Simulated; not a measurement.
# VRu: magnetic states

The task, for VRu: make a base run at the listed cell, then find which magnetic order is lowest.

Computed with an electronic-structure code (DFT PBEsol, scalar-relativistic, plane waves, PAW, unless a step's input says otherwise).

## (1) The starting structure

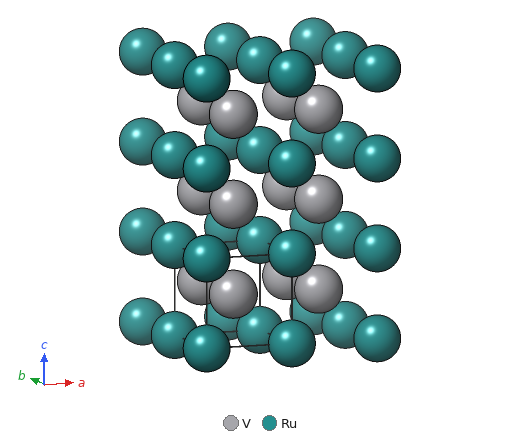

The starting structure, seen slightly off an axis (vanadium grey, ruthenium teal). 2×2×3 cells are drawn. Atoms on the faces are drawn again on the opposite ones.

As a file:

```
CELL_PARAMETERS angstrom
3.00000 0.00000 0.00000
0.00000 3.00000 0.00000
0.00000 0.00000 3.00000
ATOMIC_POSITIONS crystal
V 0.50000 0.50000 0.50000
Ru 0.00000 0.00000 0.00000
```

Source of the structure: the Crystallography Open Database. It is taken as it stands there.

## (2) Quick check of gap, pressure and forces

input.yaml reads:

```yaml
crystal:
  lattice:
    - [3.0, 0.0, 0.0]
    - [0.0, 3.0, 0.0]
    - [0.0, 0.0, 3.0]
  atoms:
    - { symbol: V, position: [0.5, 0.5, 0.5], spin: 2.0 }
    - { symbol: Ru, position: [0.0, 0.0, 0.0] }
basis:
  ecutwfc: 420
kpoints:
  mp_grid: { grid: [6, 6, 6] }
hamiltonian:
  xc: pbesol
scf:
  occupations: { method: gaussian, width: 0.1 }
output:
  forces: true
  stress: true
  eigenvalues: true
  populations: true
magnetization:
  spin_polarized: true
```

Launch:

```
$ dft run input.yaml --threads 1 --pin off --max-ram 2560MiB --backend cpu --events-out ev --progress --plain --runs-dir out
```

The program printed, cut to the lines that bear on the results:

```text
[...]
SCF converged after 12 iterations
Magnetization: 0.2065 μB (14.6033 up, 14.3967 down)
Absolute magnetization: 0.2362 μB (∫|ρ↑−ρ↓|, with the PAW one-centre terms)
Spin contamination: 0.0014 ħ² per cell (⟨S²⟩ above its minimum at these occupations)
Per-site moments (μB) at R_I (Å): [(0.19226467080763782, 1.0717064371832428), (-0.008330934491290352, 1.0717064371832428)]
Free energy (F): -8702.219609 eV
[...]
E sigma→0 (E₀):  -8702.212566 eV
Entropy (-TS):   -0.014086 eV (-7.043 meV/atom)
Fermi energy:    20.638303 eV
[...]
--- Forces (eV/Å), atoms counted from 1 ---
  atom   1  V      0.00000000     0.00000000     0.00000000
  atom   2  Ru     0.00000000     0.00000000     0.00000000
[...]
--- Stress (GPa, compression-positive) ---
       -7.773169       0.000000       0.000000
       -0.000000      -7.773169       0.000000
        0.000000      -0.000000      -7.773169
  P = ⅓ Tr σ = -7.7732 GPa (-77.732 kbar)
--- Band table (eV; the first three rows and the last of 40) ---
  k-point 0 ↑: bands = ["-52.5936", "-44.0299", "-22.5431", "-22.5431", "-22.5431", "-17.8720", "-17.8720", "-17.8720", "12.5691", "14.9007", "14.9007", "18.4898", "18.4898", "18.4898", "21.2149", "21.2149", "22.7956", "22.7956", "22.7956", "29.7717"]
[...]
--- Löwdin populations: 2 sites ---
  site symbol       q [e]    m [muB]
     0      V     12.6336     0.2237
     1     Ru     16.1145    -0.0170
  spilling = 0.008687 (of n_electrons = 29.000000)
```

Run time: 6.6 s. Hardware: 1 thread of Arm Neoverse V1, shared host; peak memory 0.31 GiB.

Per atom:

| atom | moment in the atom's sphere (μB) | Löwdin electrons |
| --- | --- | --- |
| V1 | 0.19 | 12.63 |
| Ru2 | -0.01 | 16.11 |

The Löwdin counts miss 0.25 of the 29 electrons, which the atomic orbitals do not span, so they are no charges.

The probe gives pressure -7.8 GPa, largest force 0.00 eV/Å, gap on this mesh none (metal). The gap decides the next run's mesh: 14×14×14 points.

## (3) The base run

Changes to input.yaml since step 2:

```diff
@@ -6,3 +6,3 @@
   atoms:
-    - { symbol: V, position: [0.5, 0.5, 0.5], spin: 2.0 }
+    - { symbol: V, position: [0.5, 0.5, 0.5], spin: 0.21 }
     - { symbol: Ru, position: [0.0, 0.0, 0.0] }
@@ -11,3 +11,3 @@
 kpoints:
-  mp_grid: { grid: [6, 6, 6] }
+  mp_grid: { grid: [14, 14, 14] }
 hamiltonian:
```

Launch:

```
$ dft run input.yaml --threads 1 --pin off --max-ram 2560MiB --backend cpu --events-out ev --progress --plain --runs-dir out
```

The program printed, cut to the lines that bear on the results:

```text
Warning: RAYON_NUM_THREADS=1 ignored (pool sized by the plan → 1); use --threads N
[...]
Pseudopotentials: kind: paw
Pseudopotential: V, paw, valence charge 13, recommended cutoff 420 eV (normal), V.paw
Pseudopotential: Ru, paw, valence charge 16, recommended cutoff 420 eV (normal), Ru.paw
Functional definition: PBEsol
[...]
Crystal: 2 atoms, lattice volume = 27.000 Å³
Basis set: ecut = 420 eV, 515 PW (Γ), exchange–correlation on 48×48×48 points (8 copies of the dense FFT grid, shifted against one another)
Bands: 19, of which v1, the nominal top of the filled ones, is band 15 counted from 1 (14 counted from 0)
Symmetry: 48 space group operations
Space group: Pm-3m (ITA 221), of the structure as read, at distance tolerance 3.0e-5 Å
Magnetic group: BNS 221.92 (UNI 1594), of the structure as read, at distance tolerance 3.0e-5 Å
k-points: 120 of 2744
[...]
Starting moments: Σ|m| = 0.21 μB on 1 of 2 sites
[...]
Free energy (F): -8702.215270 eV
[...]
E sigma→0 (E₀):  -8702.207858 eV
Entropy (-TS):   -0.014823 eV (-7.412 meV/atom)
Fermi energy:    20.616127 eV
[...]
--- Forces (eV/Å), atoms counted from 1 ---
  atom   1  V      0.00000000    -0.00000000    -0.00000000
  atom   2  Ru    -0.00000000    -0.00000000    -0.00000000
[...]
--- Stress (GPa, compression-positive) ---
       -7.138018      -0.000000       0.000000
       -0.000000      -7.138018       0.000000
        0.000000       0.000000      -7.138018
  P = ⅓ Tr σ = -7.1380 GPa (-71.380 kbar)
--- Band table (eV; the first three rows and the last of 240) ---
  k-point 0 ↑: bands = ["-52.5453", "-44.1787", "-22.4976", "-22.4976", "-22.4976", "-18.0182", "-18.0182", "-18.0182", "12.5416", "14.8923", "14.8923", "18.4663", "18.4663", "18.4663", "21.1482", "21.1482", "22.7018", "22.7018", "22.7018"]
[...]
--- Löwdin populations: 2 sites ---
  site symbol       q [e]    m [muB]
     0      V     12.6164     0.5206
     1     Ru     16.1315    -0.0490
  spilling = 0.008694 (of n_electrons = 29.000000)
```

Wall time 19 s (1 thread of Arm Neoverse V1, shared host); peak memory 0.4 GiB.

Site by site:

| atom | moment in the atom's sphere (μB) | Löwdin electrons |
| --- | --- | --- |
| V1 | 0.45 | 12.62 |
| Ru2 | -0.03 | 16.13 |

The Löwdin counts miss 0.25 of the 29 electrons, which the atomic orbitals do not span, so they are no charges.

This run gives -4351.1039 eV/atom at zero smearing, pressure -7.14 GPa and no gap on the mesh. Site moments in spheres: V +0.45 μB; cell moment 0.48 μB.

## (4) Start: no spin polarisation

input.yaml reads:

```yaml
crystal:
  lattice:
    - [3.0, 0.0, 0.0]
    - [0.0, 3.0, 0.0]
    - [0.0, 0.0, 3.0]
  atoms:
    - { symbol: V, position: [0.5, 0.5, 0.5] }
    - { symbol: Ru, position: [0.0, 0.0, 0.0] }
basis:
  ecutwfc: 420
kpoints:
  mp_grid: { grid: [14, 14, 14] }
hamiltonian:
  xc: pbesol
scf:
  occupations: { method: gaussian, width: 0.1 }
  lower_state_search: "off"
output:
  forces: true
  stress: true
  eigenvalues: true
```

Launch:

```
$ dft run input.yaml --threads 1 --pin off --max-ram 2560MiB --backend cpu --events-out ev --progress --plain --runs-dir out
```

The program printed, cut to the lines that bear on the results:

```text
Warning: RAYON_NUM_THREADS=1 ignored (pool sized by the plan → 1); use --threads N
[...]
[... 4 set-up lines as earlier in the session ...]
[...]
Crystal: 2 atoms, lattice volume = 27.000 Å³
Basis set: ecut = 420 eV, 515 PW (Γ), exchange–correlation on 48×48×48 points (8 copies of the dense FFT grid, shifted against one another)
Bands: 19, of which v1, the nominal top of the filled ones, is band 15 counted from 1 (14 counted from 0)
[... 2 set-up lines as earlier in the session ...]
k-points: 120 of 2744
[...]
SCF iter   1: F=—  HF=-8702.220128 eV  |F-HF|=—  |Δ(HF+E_count)|=         —  Δρ=1.15e-2  dr2=2.72e-2  ethr=1.77e-3  ⟨swp⟩=5.0  Hψ=9082  notcnv=0
[...]
SCF iter   6: F=-8702.213316 eV  HF=-8702.213316 eV  |F-HF|=8.32e-9  |Δ(HF+E_count)|=   2.22e-9  Δρ=7.14e-6  dr2=1.18e-8  ethr=3.45e-10  ⟨swp⟩=4.2  Hψ=7372  notcnv=0
[...]
SCF converged after 6 iterations
Free energy (F): -8702.213316 eV
[...]
E sigma→0 (E₀):  -8702.204711 eV
Entropy (-TS):   -0.017210 eV (-8.605 meV/atom)
Fermi energy:    20.639440 eV
[...]
--- Forces (eV/Å), atoms counted from 1 ---
  atom   1  V      0.00000000     0.00000000     0.00000000
  atom   2  Ru    -0.00000000     0.00000000     0.00000000
[...]
--- Stress (GPa, compression-positive) ---
       -7.621563      -0.000000      -0.000000
       -0.000000      -7.621563       0.000000
       -0.000000       0.000000      -7.621563
  P = ⅓ Tr σ = -7.6216 GPa (-76.216 kbar)
--- Band table (eV; the first three rows and the last of 120) ---
  k-point 0: bands = ["-52.5620", "-43.9680", "-22.5136", "-22.5136", "-22.5136", "-17.8098", "-17.8098", "-17.8098", "12.5902", "14.9295", "14.9295", "18.5221", "18.5221", "18.5221", "21.2579", "21.2579", "22.8519", "22.8519", "22.8519"]
[...]
```

It took 3.5 s on 1 thread of Arm Neoverse V1, shared host; peak memory 0.34 GiB.

Result: -4351.1024 eV/atom at zero smearing, pressure -7.62 GPa and no gap on the mesh.

## (5) Magnetic start: ferromagnetic

Changes to input.yaml since step 4:

```diff
@@ -6,3 +6,3 @@
   atoms:
-    - { symbol: V, position: [0.5, 0.5, 0.5] }
+    - { symbol: V, position: [0.5, 0.5, 0.5], spin: 2.0 }
     - { symbol: Ru, position: [0.0, 0.0, 0.0] }
@@ -21 +21,4 @@
   eigenvalues: true
+  populations: true
+magnetization:
+  spin_polarized: true
```

Launch:

```
$ dft run input.yaml --threads 1 --pin off --max-ram 2560MiB --backend cpu --events-out ev --progress --plain --runs-dir out
```

The program printed, cut to the lines that bear on the results:

```text
[...]
SCF converged after 20 iterations
Magnetization: 0.4762 μB (14.7381 up, 14.2619 down)
Absolute magnetization: 0.5458 μB (∫|ρ↑−ρ↓|, with the PAW one-centre terms)
Spin contamination: 0.0080 ħ² per cell (⟨S²⟩ above its minimum at these occupations)
Per-site moments (μB) at R_I (Å): [(0.4483744024449848, 1.0717064371832428), (-0.027570164042345646, 1.0717064371832428)]
Free energy (F): -8702.215270 eV
[...]
E sigma→0 (E₀):  -8702.207859 eV
Entropy (-TS):   -0.014822 eV (-7.411 meV/atom)
Fermi energy:    20.616115 eV
[...]
--- Forces (eV/Å), atoms counted from 1 ---
  atom   1  V      0.00000000    -0.00000000    -0.00000000
  atom   2  Ru    -0.00000000     0.00000000     0.00000000
[...]
--- Stress (GPa, compression-positive) ---
       -7.137712      -0.000000       0.000000
        0.000000      -7.137712       0.000000
        0.000000       0.000000      -7.137712
  P = ⅓ Tr σ = -7.1377 GPa (-71.377 kbar)
--- Band table (eV; the first three rows and the last of 240) ---
  k-point 0 ↑: bands = ["-52.5453", "-44.1788", "-22.4976", "-22.4976", "-22.4976", "-18.0183", "-18.0183", "-18.0183", "12.5416", "14.8923", "14.8923", "18.4662", "18.4662", "18.4662", "21.1481", "21.1481", "22.7017", "22.7017", "22.7017", "29.7359"]
[...]
--- Löwdin populations: 2 sites ---
  site symbol       q [e]    m [muB]
     0      V     12.6164     0.5207
     1     Ru     16.1315    -0.0490
  spilling = 0.008694 (of n_electrons = 29.000000)
```

Wall time 20 s (1 thread of Arm Neoverse V1, shared host); peak memory 0.38 GiB.

Result: -4351.1039 eV/atom at zero smearing, pressure -7.14 GPa and no gap on the mesh. Site moments in spheres: V +0.45 μB; cell moment 0.48 μB.

## (6) Start: large parallel starting moments

Changes to input.yaml since step 5:

```diff
@@ -6,3 +6,3 @@
   atoms:
-    - { symbol: V, position: [0.5, 0.5, 0.5], spin: 2.0 }
+    - { symbol: V, position: [0.5, 0.5, 0.5], spin: 3.5 }
     - { symbol: Ru, position: [0.0, 0.0, 0.0] }
@@ -22,2 +22,6 @@
   populations: true
+  write_density: true
+  write_potential: true
+  elf: true
+  volumetric_format: npy
 magnetization:
```

Launch:

```
$ dft run input.yaml --threads 1 --pin off --max-ram 2560MiB --backend cpu --events-out ev --progress --plain --runs-dir out
```

The program printed, cut to the lines that bear on the results:

```text
[...]
SCF converged after 19 iterations
Magnetization: 0.4761 μB (14.7381 up, 14.2619 down)
Absolute magnetization: 0.5457 μB (∫|ρ↑−ρ↓|, with the PAW one-centre terms)
Spin contamination: 0.0080 ħ² per cell (⟨S²⟩ above its minimum at these occupations)
Per-site moments (μB) at R_I (Å): [(0.448289032968926, 1.0717064371832428), (-0.027559060883104305, 1.0717064371832428)]
Free energy (F): -8702.215270 eV
[...]
E sigma→0 (E₀):  -8702.207858 eV
Entropy (-TS):   -0.014823 eV (-7.411 meV/atom)
Fermi energy:    20.616121 eV
[...]
--- Forces (eV/Å), atoms counted from 1 ---
  atom   1  V      0.00000000    -0.00000000    -0.00000000
  atom   2  Ru    -0.00000000     0.00000000    -0.00000000
[...]
--- Stress (GPa, compression-positive) ---
       -7.137960      -0.000000       0.000000
        0.000000      -7.137960       0.000000
        0.000000       0.000000      -7.137960
  P = ⅓ Tr σ = -7.1380 GPa (-71.380 kbar)
--- Band table (eV; the first three rows and the last of 240) ---
  k-point 0 ↑: bands = ["-52.5453", "-44.1788", "-22.4976", "-22.4976", "-22.4976", "-18.0182", "-18.0182", "-18.0182", "12.5416", "14.8923", "14.8923", "18.4663", "18.4663", "18.4663", "21.1482", "21.1482", "22.7017", "22.7017", "22.7017", "29.7359", "29.7359"]
[...]
--- Löwdin populations: 2 sites ---
  site symbol       q [e]    m [muB]
     0      V     12.6164     0.5206
     1     Ru     16.1315    -0.0490
  spilling = 0.008694 (of n_electrons = 29.000000)
```

Run time: 21 s. Hardware: 1 thread of Arm Neoverse V1, shared host; peak memory 0.4 GiB.

Per atom:

| atom | moment in the atom's sphere (μB) | Löwdin electrons |
| --- | --- | --- |
| V1 | 0.45 | 12.62 |
| Ru2 | -0.03 | 16.13 |

The Löwdin counts miss 0.25 of the 29 electrons, which the atomic orbitals do not span, so they are no charges.

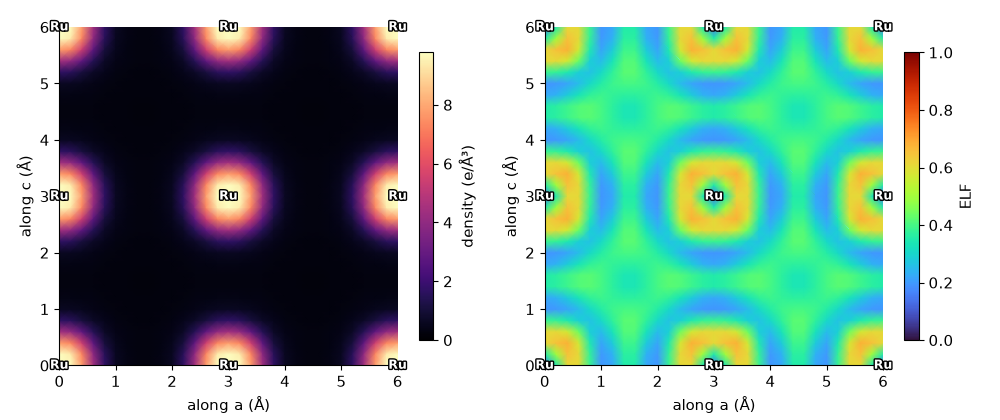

Density (left) and ELF (right) in a lattice plane of the grid's cell (edges 3.00 and 3.00 Å, at 0.000 of the third edge), which holds Ru. Only atoms in the plane are labelled. Both are smooth fields of the valence electrons: close to the nuclei they are not physical.

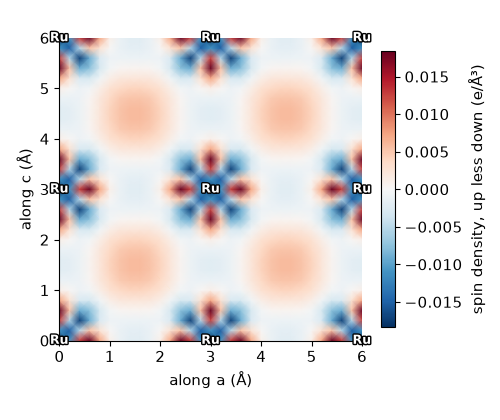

Spin density in a lattice plane of the grid's cell (edges 3.00 and 3.00 Å, at 0.000 of the third edge), which holds Ru.

Result: -4351.1039 eV/atom at zero smearing, pressure -7.14 GPa and no gap on the mesh. Site moments in spheres: V +0.45 μB; cell moment 0.48 μB.

## (7) Start: antiferromagnetic, doubled cell, propagation vector (0, 0, 1/2)

input.yaml reads:

```yaml
crystal:
  lattice:
    - [3.0, 0.0, 0.0]
    - [0.0, 3.0, 0.0]
    - [0.0, 0.0, 6.0]
  atoms:
    - { symbol: V, position: [0.5, 0.5, 0.25], spin: 2.0 }
    - { symbol: Ru, position: [0.0, 0.0, 0.0] }
    - { symbol: V, position: [0.5, 0.5, 0.75], spin: -2.0 }
    - { symbol: Ru, position: [0.0, 0.0, 0.5] }
basis:
  ecutwfc: 420
kpoints:
  mp_grid: { grid: [14, 14, 7] }
hamiltonian:
  xc: pbesol
scf:
  occupations: { method: gaussian, width: 0.1 }
  lower_state_search: "off"
output:
  forces: true
  stress: true
  eigenvalues: true
  populations: true
magnetization:
  spin_polarized: true
```

Launch:

```
$ dft run input.yaml --threads 1 --pin off --max-ram 2560MiB --backend cpu --events-out ev --progress --plain --runs-dir out
```

The program printed, cut to the lines that bear on the results:

```text
Warning: RAYON_NUM_THREADS=1 ignored (pool sized by the plan → 1); use --threads N
[...]
[... 4 set-up lines as earlier in the session ...]
[...]
Crystal: 4 atoms, lattice volume = 54.000 Å³
Basis set: ecut = 420 eV, 1013 PW (Γ), exchange–correlation on 48×48×90 points (8 copies of the dense FFT grid, shifted against one another)
Bands: 38, of which v1, the nominal top of the filled ones, is band 29 counted from 1 (28 counted from 0)
Symmetry: 16 space group operations
Space group: P4/mmm (ITA 123), of the structure as read, at distance tolerance 3.8e-5 Å
Magnetic group: BNS 123.348 (UNI 1008), of the structure as read, at distance tolerance 3.8e-5 Å
k-points: 144 of 1372
[...]
Starting moments: Σ|m| = 4 μB on 2 of 4 sites
Starting magnetic order: antiferromagnet; a translation exchanges its spin sublattices: spin-degenerate at every k-point
[...]
WARN: the starting moments were not kept: the SCF closed with an absolute magnetisation of 1.3e-4 μB, where they sum to 4 μB in size (2 sites). That is at most 0.1 of that sum. Measured as dr2_m measures the in/out step, that magnetisation stands 5.8e-9 eV from none, at or under the [...]
Per-site moments (μB) at R_I (Å): [(6.0504541613762684e-5, 1.0717064371832428), (-7.397999443344231e-7, 1.0717064371832428), (5.0627600013109545e-5, 1.0717064371832428), (-7.397999443349717e-7, 1.0717064371832428)]
Free energy (F): -17404.426631 eV
[...]
E sigma→0 (E₀):  -17404.409421 eV
Entropy (-TS):   -0.034421 eV (-8.605 meV/atom)
Fermi energy:    20.639401 eV
[...]
--- Forces (eV/Å), atoms counted from 1 ---
  atom   1  V      0.00000000    -0.00000000     0.00000000
  atom   2  Ru     0.00000000     0.00000000    -0.00000005
  atom   3  V      0.00000000    -0.00000000     0.00000000
  atom   4  Ru     0.00000000     0.00000000     0.00000005
[...]
--- Stress (GPa, compression-positive) ---
       -7.621796       0.000000       0.000000
        0.000000      -7.621796       0.000000
        0.000000       0.000000      -7.621799
  P = ⅓ Tr σ = -7.6218 GPa (-76.218 kbar)
--- Band table (eV; the first three rows and the last of 288) ---
[...]
--- Löwdin populations: 4 sites ---
  site symbol       q [e]    m [muB]
     0      V     12.6192     0.0001
     1     Ru     16.1289    -0.0000
     2      V     12.6192     0.0001
     3     Ru     16.1289    -0.0000
  spilling = 0.008687 (of n_electrons = 58.000000)
```

Run time: 1.8 min. Hardware: 1 thread of Arm Neoverse V1, shared host; peak memory 0.64 GiB.

Read-out: -4351.1024 eV/atom at zero smearing, pressure -7.62 GPa and no gap on the mesh. The moments have vanished. The log warns that the starting moments were lost.

## (8) Magnetic start: antiferromagnetic, doubled cell, propagation vector (0, 1/2, 1/2)

Changes to input.yaml since step 7:

```diff
@@ -3,8 +3,8 @@
     - [3.0, 0.0, 0.0]
-    - [0.0, 3.0, 0.0]
+    - [0.0, 3.0, 3.0]
     - [0.0, 0.0, 6.0]
   atoms:
-    - { symbol: V, position: [0.5, 0.5, 0.25], spin: 2.0 }
+    - { symbol: V, position: [0.5, 0.5, 0.0], spin: 2.0 }
     - { symbol: Ru, position: [0.0, 0.0, 0.0] }
-    - { symbol: V, position: [0.5, 0.5, 0.75], spin: -2.0 }
+    - { symbol: V, position: [0.5, 0.5, 0.5], spin: -2.0 }
     - { symbol: Ru, position: [0.0, 0.0, 0.5] }
```

Launch:

```
$ dft run input.yaml --threads 1 --pin off --max-ram 2560MiB --backend cpu --events-out ev --progress --plain --runs-dir out
```

The program printed, cut to the lines that bear on the results:

```text
Warning: RAYON_NUM_THREADS=1 ignored (pool sized by the plan → 1); use --threads N
[...]
[... 4 set-up lines as earlier in the session ...]
[...]
Crystal: 4 atoms, lattice volume = 54.000 Å³
Basis set: ecut = 420 eV, 1051 PW (Γ), exchange–correlation on 48×60×90 points (8 copies of the dense FFT grid, shifted against one another)
Bands: 38, of which v1, the nominal top of the filled ones, is band 29 counted from 1 (28 counted from 0)
[... 2 set-up lines as earlier in the session ...]
Magnetic group: BNS 123.349 (UNI 1009), of the structure as read, at distance tolerance 3.8e-5 Å
k-points: 160 of 1372
[...]
Starting moments: Σ|m| = 4 μB on 2 of 4 sites
Starting magnetic order: antiferromagnet; a translation exchanges its spin sublattices: spin-degenerate at every k-point
[...]
WARN: the starting moments were not kept: the SCF closed with an absolute magnetisation of 7.2e-5 μB, where they sum to 4 μB in size (2 sites). That is at most 0.1 of that sum. Measured as dr2_m measures the in/out step, that magnetisation stands 1.6e-9 eV from none, at or under the [...]
Per-site moments (μB) at R_I (Å): [(-3.0484692903791244e-5, 1.0717064371832428), (7.89431943348899e-7, 1.0717064371832428), (-2.937476844917358e-5, 1.0717064371832428), (7.89431943348662e-7, 1.0717064371832428)]
Free energy (F): -17404.426631 eV
[...]
E sigma→0 (E₀):  -17404.409421 eV
Entropy (-TS):   -0.034421 eV (-8.605 meV/atom)
Fermi energy:    20.639401 eV
[...]
--- Forces (eV/Å), atoms counted from 1 ---
  atom   1  V     -0.00000000     0.00000000    -0.00000000
  atom   2  Ru     0.00000000     0.00000000     0.00000000
  atom   3  V     -0.00000000     0.00000000    -0.00000000
  atom   4  Ru    -0.00000000     0.00000000    -0.00000000
[...]
--- Stress (GPa, compression-positive) ---
       -7.621797      -0.000000       0.000000
       -0.000000      -7.621794       0.000000
       -0.000000       0.000000      -7.621794
  P = ⅓ Tr σ = -7.6218 GPa (-76.218 kbar)
--- Band table (eV; the first three rows and the last of 320) ---
[...]
--- Löwdin populations: 4 sites ---
  site symbol       q [e]    m [muB]
     0      V     12.6192    -0.0000
     1     Ru     16.1289     0.0000
     2      V     12.6192    -0.0000
     3     Ru     16.1289     0.0000
  spilling = 0.008687 (of n_electrons = 58.000000)
```

Caution: the run may have ended on a state that is not the lowest.

Run time: 1.7 min. Hardware: 1 thread of Arm Neoverse V1, shared host; peak memory 0.68 GiB.

Result: -4351.1024 eV/atom at zero smearing, pressure -7.62 GPa and no gap on the mesh. The moments have vanished. The log warns that the starting moments were lost.

(Part 1 of 2 ends here.)
